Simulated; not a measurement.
# TiAu₄: projected density of states

TiAu₄ (space group I4/m, No. 87), a = 6.550 Å and c = 3.964 Å. Computed with r²SCAN (a plane-wave cutoff of 500 eV and 10 × 10 × 10 k-points); the density of states was taken on 14 × 14 × 14 k-points. Zero is the Fermi level. Much of the empty weight without a curve is what the projection leaves unassigned; the run counts them as Au 6p and Ti 4p, though other empty shells have a part in them.

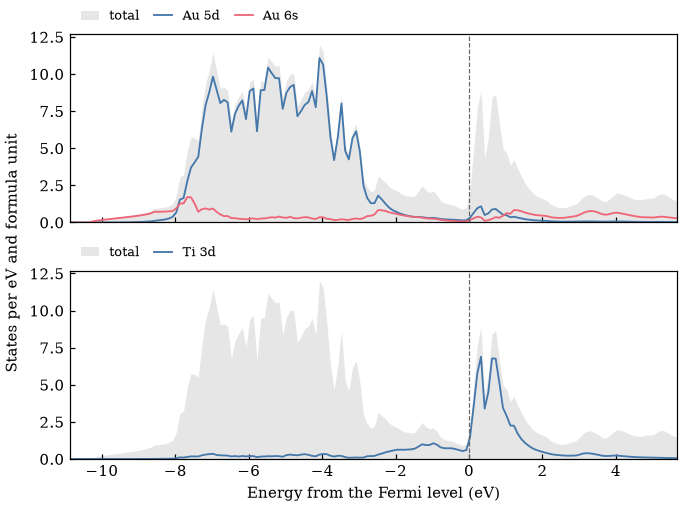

At the Fermi level the density of states is 1.7 states per eV and formula unit, mostly Ti 3d (71 %) with Au 5d (13 %). From the Fermi level filled states run without a break down to −10.3 eV; the lowest 1 eV of this range is mainly Au 6s (77 %) with Ti 4s (21 %). In the bands from −10.3 to −0.1 eV the Au 5d states hold 9.7 electrons per atom, on average at −5.2 eV. The highest peak of filled states in the plot, at about −4.1 eV, is almost purely Au 5d (92 %).

r²SCAN puts filled localised shells such as Au 5d too close to the Fermi level. Spin–orbit coupling is left out; it splits the Au 5d level in two, over 1 eV apart. Whether TiAu₄ takes this structure at room conditions isn't tested here.

Measured cost: 64 s on 4 threads of Arm Neoverse V1, shared host (SCF, states at listed k-points, bands and DOS, r2SCAN, TiAu4, 5 atoms, k-mesh 10×10×10, cutoff 500 eV, dense mesh 14×14×14).
